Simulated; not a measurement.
# GdRh₃Si₂: which moments are parallel?

GdRh₃Si₂ (space group P6/mmm, No. 191). Collinear spins, PBEsol+U. Arrows show the moments; their direction in space is only a way to draw them. Other atoms are drawn small. Thin lines mark a cell that repeats in the calculation.

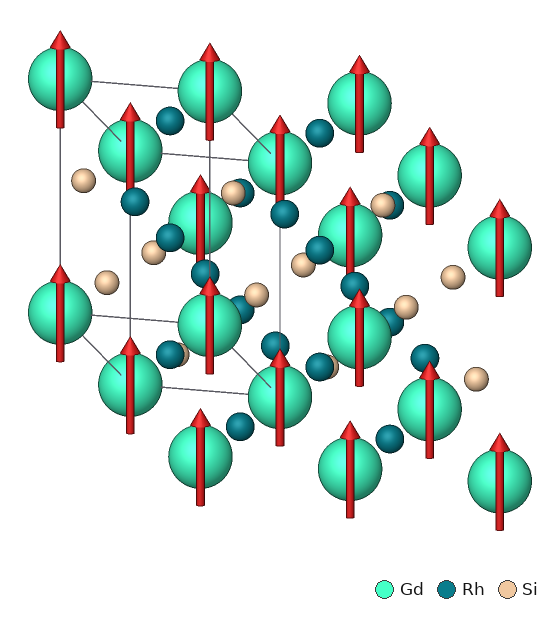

The Gd atoms carry 7.08 μB each, as the program attributes them to the atoms. The cell that ran holds one such atom, so the moments of all Gd atoms are parallel by construction. Whether this order is the lowest in energy takes runs of other orders to tell.

Run time: 12 s on 4 threads of Arm Neoverse V2, shared host (SCF, PBEsol+U, spin-polarised, GdSi2Rh3, 6 atoms, k-mesh 8×8×10, cutoff 420 eV).
